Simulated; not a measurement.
# Run report: SnO2, single-point calculation

- system: SnO2 (Pa-3, 12 atoms in the cell)
- method: DFT PBE, scalar-relativistic, plane waves, PAW, no spin polarisation

The structure derives from a Materials Project entry. It belongs to a series of runs on one base structure; here: structure listed in a database for this formula (Pa-3, No. 205).

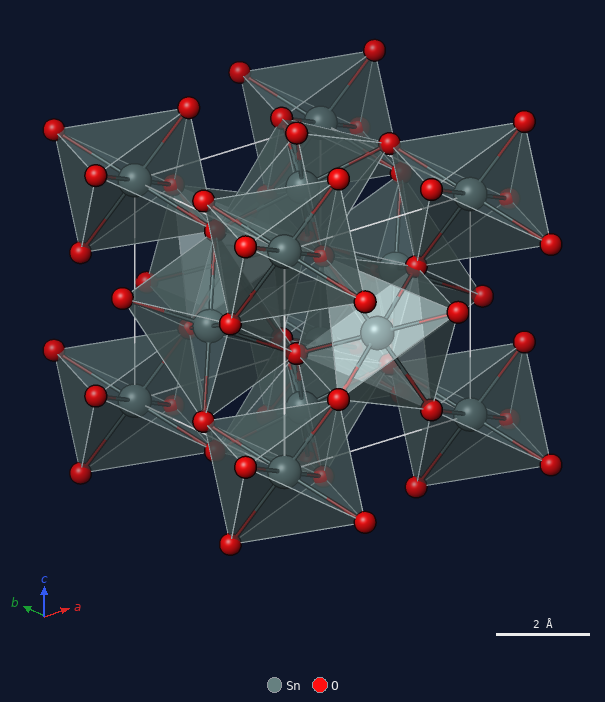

*The input geometry (polyhedral view of the cell of the calculation, seen at an oblique angle; polyhedra are completed across the faces of the cell).*

Summary:

```json
{"quantity": "outcome", "value": "converged"}
{"quantity": "space group (tolerance 0.01 Å)", "value": "Pa-3 (205)"}
{"quantity": "electrons treated", "value": "104"}
{"quantity": "free energy", "value": "−28634.7123 eV"}
{"quantity": "Fermi energy", "value": "10.351 eV"}
{"quantity": "gap on the k-point mesh", "value": "0.57 eV"}
{"quantity": "pressure", "value": "−0.63 GPa"}
{"quantity": "largest force (length of the vector)", "value": "0.004 eV/Å"}
{"quantity": "hardware", "value": "1 thread of Arm Neoverse V1, 24 GiB of memory available, shared host"}
{"quantity": "wall time", "value": "6 s"}
{"quantity": "peak memory", "value": "0.4 GiB"}
```

Input:
```yaml
crystal:
  lattice:
    - [5.175256, 0.0, 0.0]
    - [0.0, 5.175256, 0.0]
    - [0.0, 0.0, 5.175256]
  atoms:
    - { symbol: Sn, position: [0.0, 0.5, 0.5] }
    - { symbol: Sn, position: [0.5, 0.5, 0.0] }
    - { symbol: Sn, position: [0.5, 0.0, 0.5] }
    - { symbol: Sn, position: [0.0, 0.0, 0.0] }
    - { symbol: O, position: [0.338902, 0.161098, 0.838902] }
    - { symbol: O, position: [0.161098, 0.838902, 0.338902] }
    - { symbol: O, position: [0.838902, 0.338902, 0.161098] }
    - { symbol: O, position: [0.661098, 0.661098, 0.661098] }
    - { symbol: O, position: [0.338902, 0.338902, 0.338902] }
    - { symbol: O, position: [0.161098, 0.661098, 0.838902] }
    - { symbol: O, position: [0.838902, 0.161098, 0.661098] }
    - { symbol: O, position: [0.661098, 0.838902, 0.161098] }
basis:
  ecutwfc: 420
kpoints:
  mp_grid: { grid: [4, 4, 4] }
hamiltonian:
  xc: pbe
scf:
  occupations: { method: gaussian, width: 0.1 }
  lower_state_search: "off"
output:
  forces: true
  stress: true
  eigenvalues: true
```

Run as:
```bash
dft run input.yaml --threads 1 --pin off --max-ram 2560MiB --backend cpu --events-out ev --progress --plain --runs-dir out
```

The program's output:
```
Engine: dft, aarch64-unknown-linux-gnu
Pseudopotentials: kind: paw
Pseudopotential: Sn, paw, valence charge 14, recommended cutoff 420 eV (normal), Sn.paw
Pseudopotential: O, paw, valence charge 6, recommended cutoff 420 eV (normal), O.paw
Functional definition: PBE
  parameter kappa = 0.804
  parameter beta = 0.06672455060314922
  exchange = pbe_x(kappa = kappa, mu = beta*pi^2/3)
  correlation = pbe_c(beta = beta)
Crystal: 12 atoms, lattice volume = 138.610 Å³
Basis set: ecut = 420 eV, 2721 PW (Γ), exchange–correlation on 72×72×72 points (8 copies of the dense FFT grid, shifted against one another)
Bands: 64, of which v1, the nominal top of the filled ones, is band 52 counted from 1 (51 counted from 0)
Symmetry: 24 space group operations
Space group: Pa-3 (ITA 205), of the structure as read, at distance tolerance 5.2e-5 Å
k-points: 11 of 64
Non-local potential: Sn, projectors of the file, l = 0: 2, l = 1: 2, l = 2: 2, l = 3: 2
Non-local potential: O, projectors of the file, l = 0: 2, l = 1: 2, l = 2: 1
PAW form: soft (Blöchl's): semilocal exchange-correlation on the pseudo side does not see the compensation charge
PAW one-centre angular grid: Sn, 590 points (default); XC on 64 Gauss nodes
PAW one-centre angular grid: O, 110 points (default); XC on 64 Gauss nodes
Initial density: superposition of atomic densities (neutral atoms: chi_scale 0, normalization atom), corrected by the library's trained network
Initial wavefunctions: pseudopotential atomic-orbital guess
Functional: x = pbe(κ = 0.804, μ = 0.2195149727645171), c = pbe(β = 0.06672455060314922)
SCF iter   1: F=—  HF=-28634.708375 eV  |F-HF|=—  |Δ(HF+E_count)|=         —  Δρ=1.66e-3  dr2=2.44e-3  ethr=1.77e-3  ⟨swp⟩=6.0  Hψ=2866  notcnv=0  defer=8
preconditioner: auto → Resta (q_TF=auto, 2.601 Å⁻¹)  ε∞=3.9  [insulator: Δε(μ)=0.568 eV  Ē_g=18.977 eV  σ=0.100 eV  W_gap=1.00  n_scr=32 (ndim 8)  ℏωp=32.2 eV  f_vac=0.000  D(μ)=0.00/eV (n_scr^D=0)  ε∞_Penn≈3.9]
SCF iter   2: F=—  HF=-28634.711725 eV  |F-HF|=—  |Δ(HF+E_count)|=   3.35e-3  Δρ=6.84e-4  dr2=3.71e-4  ethr=2.34e-6  ⟨swp⟩=2.4  Hψ=1385  notcnv=0  defer=13
SCF iter   3: F=—  HF=-28634.712341 eV  |F-HF|=—  |Δ(HF+E_count)|=   6.16e-4  Δρ=2.34e-4  dr2=5.22e-5  ethr=3.57e-7  ⟨swp⟩=2.0  Hψ=1065  notcnv=0  defer=1
automatic band count: iteration 3 solves 60 bands in place of 64: the levels show a gap, and the empty bands left out lie too high to hold charge; the band table lists the bands solved (type scf.n_extra_bands for more)
SCF iter   4: F=—  HF=-28634.712261 eV  |F-HF|=—  |Δ(HF+E_count)|=   8.01e-5  Δρ=3.99e-5  dr2=2.08e-6  ethr=5.02e-8  ⟨swp⟩=2.0  Hψ=952  notcnv=0  defer=1
iter 5 did not close the SCF: its close was put off for the readings that it lacked (scf_convergence_deferred on its scf_iter line)
SCF iter   5: F=-28634.712264 eV  HF=-28634.712263 eV  |F-HF|=3.79e-7  |Δ(HF+E_count)|=   2.07e-6  Δρ=1.29e-5  dr2=8.40e-8  ethr=2.00e-9  ⟨swp⟩=2.3  Hψ=1039  notcnv=0  defer=1
SCF iter   6: F=-28634.712264 eV  HF=-28634.712264 eV  |F-HF|=3.04e-9  |Δ(HF+E_count)|=   4.08e-7  Δρ=1.29e-6  dr2=1.33e-9  ethr=8.08e-11  ⟨swp⟩=6.3  Hψ=2610  notcnv=0
SCF 1 converged in 6 iterations: F = -28634.712264 eV  dr2 = 1.33e-9
  greatest PAW one-centre occupation: 0.995 electrons in one spin orbital (limit 2), on the Sn atom at site 2 (counted from 0), in its partial waves of l = 2
```

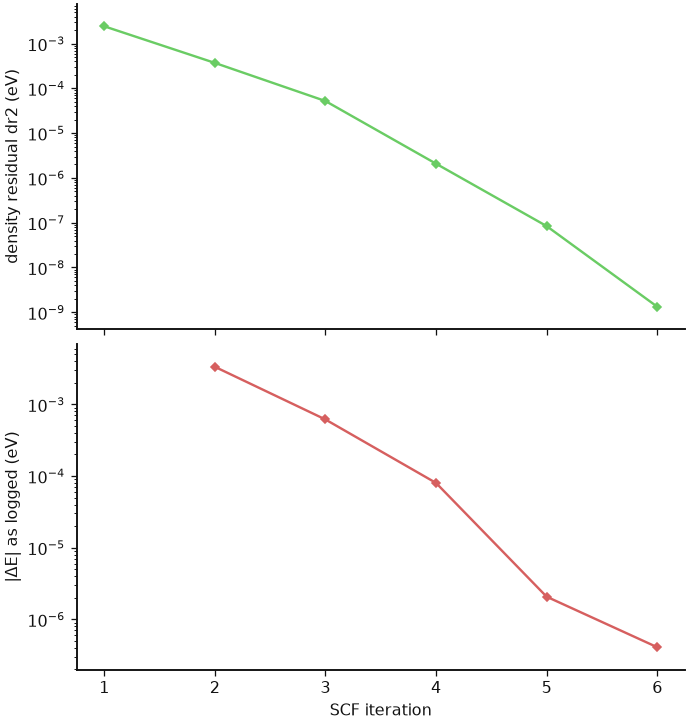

*Convergence of the self-consistent field: density residual dr2 and size of the energy change against the SCF iteration.*

The residual falls at every step.

```
SCF converged after 6 iterations
Free energy (F): -28634.712264 eV
Harris-Foulkes:  -28634.712264 eV  (|F-HF|=3.04e-9)
Internal energy: -28634.712262 eV  (E = F + TS)
E sigma→0 (E₀):  -28634.712263 eV
Entropy (-TS):   -0.000001 eV (-0.000 meV/atom)
Fermi energy:    10.350690 eV
--- Per-component energies (eV) ---
  E_band       = -157.926445
  E_kinetic    = 2155.414200
  E_local      = -4993.657429  (includes V_loc(G=0)·N_el)
  E_nonlocal   = 267.183170
  E_hartree    = 2656.445708
  E_xc         = -2107.345126
  E_vxc        = -1124.518553  (∫ρ·V_xc dr)
  E_paw        = -17854.349834  (= ΣΔE_a)
  E_vpaw       = -1775.258572  (= ΣTr[D̂ρ^β])
  E_aug_tail   = 0.019449  (compensation charges beyond the density's cutoff)
  E_ewald      = -8758.422399
  E_smearing   = -0.000001  (= −TS)
  E_closure    = -0.000000  (closes the sum)
  Σ components = -28634.712264   (vs F -28634.712264, Δ=0.00e0)
--- Forces (eV/Å), atoms counted from 1 ---
  atom   1  Sn     0.00000000     0.00000000    -0.00000000
  atom   2  Sn     0.00000000    -0.00000000     0.00000000
  atom   3  Sn     0.00000000    -0.00000000    -0.00000000
  atom   4  Sn     0.00000000    -0.00000000     0.00000000
  atom   5  O      0.00234464    -0.00234464     0.00234464
  atom   6  O     -0.00234464     0.00234464     0.00234464
  atom   7  O      0.00234464     0.00234464    -0.00234464
  atom   8  O     -0.00234464    -0.00234464    -0.00234464
  atom   9  O      0.00234464     0.00234464     0.00234464
  atom  10  O     -0.00234464    -0.00234464     0.00234464
  atom  11  O      0.00234464    -0.00234464    -0.00234464
  atom  12  O     -0.00234464     0.00234464    -0.00234464
  max |Σ_I F_I| component: 2.95e-17 eV/Å
--- Stress (GPa, compression-positive) ---
       -0.627225      -0.000000       0.000000
       -0.000000      -0.627225       0.000000
        0.000000       0.000000      -0.627225
  P = ⅓ Tr σ = -0.6272 GPa (-6.272 kbar)
--- Band table (eV; the first three rows and the last of 11) ---
  k-point 0: bands = ["-10.7523", "-10.7523", "-10.7523", "-10.0772", "-10.0772", "-10.0772", "-10.0257", "-10.0257", "-9.9847", "-9.9699", "-9.9699", "-9.9699", "-9.9051", "-9.9051", "-9.9051", "-9.8418", "-9.8418", "-9.8418", "-9.8360", "-9.8360", "-8.5972", "-7.0015", "-7.0015", "-7.0015", "-6.0420", "-5.3118", "-5.3118", "-5.3118", "3.0558", "3.0558", "3.0558", "5.0019", "5.0019", "5.0019", "5.3729", "5.3729", "7.5871", "7.5871", "7.5871", "8.0091", "8.0091", "8.0091", "8.3592", "9.0229", "9.0229", "9.0229", "9.3334", "9.3334", "9.7637", "9.9908", "9.9908", "9.9908", "10.6187", "15.7890", "15.7890", "15.7890", "17.4104", "17.4104", "17.4104", "18.5973"]
  k-point 1: bands = ["-10.6885", "-10.6854", "-10.6677", "-10.1551", "-10.1502", "-10.1335", "-10.0643", "-10.0258", "-9.9919", "-9.9771", "-9.9684", "-9.9641", "-9.9214", "-9.9199", "-9.9041", "-9.8620", "-9.8541", "-9.8521", "-9.8445", "-9.8416", "-8.4262", "-7.3167", "-6.7703", "-6.7134", "-6.0379", "-5.5187", "-5.4201", "-5.3602", "2.7734", "2.8547", "3.5686", "5.0725", "5.1737", "5.2965", "5.5037", "6.0119", "6.9890", "7.1026", "7.1522", "7.9732", "8.0812", "8.2664", "8.4197", "8.5077", "8.9617", "9.1579", "9.2083", "9.3450", "9.5180", "9.8960", "9.9373", "10.0254", "11.9792", "15.0796", "15.1164", "15.4794", "17.6226", "17.8149", "18.1642", "18.5658"]
  k-point 2: bands = ["-10.5900", "-10.5900", "-10.4372", "-10.4372", "-10.2579", "-10.2579", "-10.0388", "-10.0388", "-9.9855", "-9.9855", "-9.9637", "-9.9637", "-9.9159", "-9.9159", "-9.8899", "-9.8899", "-9.8676", "-9.8676", "-9.8475", "-9.8475", "-7.9373", "-7.9373", "-6.2949", "-6.2949", "-6.0834", "-6.0834", "-5.4624", "-5.4624", "2.6204", "2.6204", "4.8204", "4.8204", "5.2014", "5.2014", "6.1387", "6.1387", "6.6791", "6.6791", "7.0873", "7.0873", "8.4013", "8.4013", "8.6005", "8.6005", "8.7198", "8.7198", "9.3358", "9.3358", "9.6084", "9.6084", "10.0473", "10.0473", "13.6847", "13.6847", "14.9112", "14.9112", "17.7831", "17.7831", "18.5646", "18.5646"]
  k-point 10: bands = ["-10.6271", "-10.6271", "-10.6271", "-10.6271", "-10.0459", "-10.0459", "-10.0459", "-10.0459", "-9.9868", "-9.9868", "-9.9868", "-9.9868", "-9.8667", "-9.8667", "-9.8667", "-9.8667", "-9.8618", "-9.8618", "-9.8618", "-9.8618", "-6.9866", "-6.9866", "-6.9866", "-6.9866", "-6.0778", "-6.0778", "-6.0778", "-6.0778", "4.0514", "4.0514", "4.0514", "4.0514", "6.1269", "6.1269", "6.1269", "6.1269", "6.4955", "6.4955", "6.4955", "6.4955", "8.4769", "8.4769", "8.4769", "8.4769", "8.8693", "8.8693", "8.8693", "8.8693", "9.4390", "9.4390", "9.4390", "9.4390", "15.0417", "15.0417", "15.0417", "15.0417", "17.3253", "17.3253", "17.3253", "17.3253"]
```

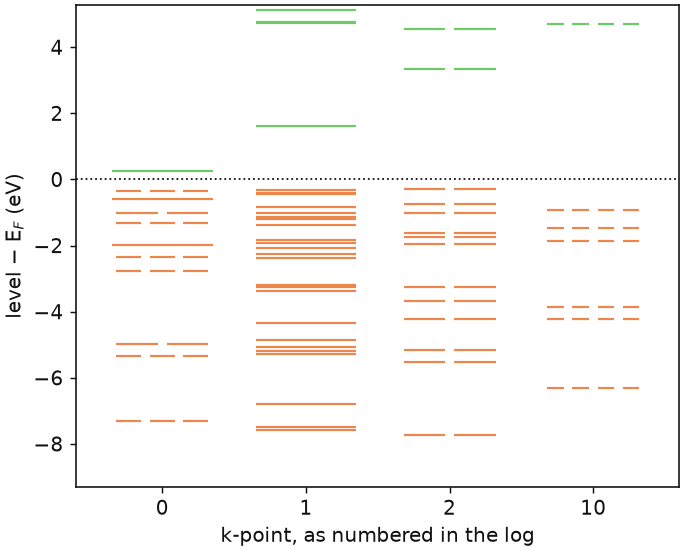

*Kohn–Sham levels near the Fermi level (dotted) at the few k-points that the log prints; levels within 0.02 eV of each other stand side by side.*

Among these points the highest filled and lowest empty levels are 0.57 eV apart, which is the gap on the mesh.
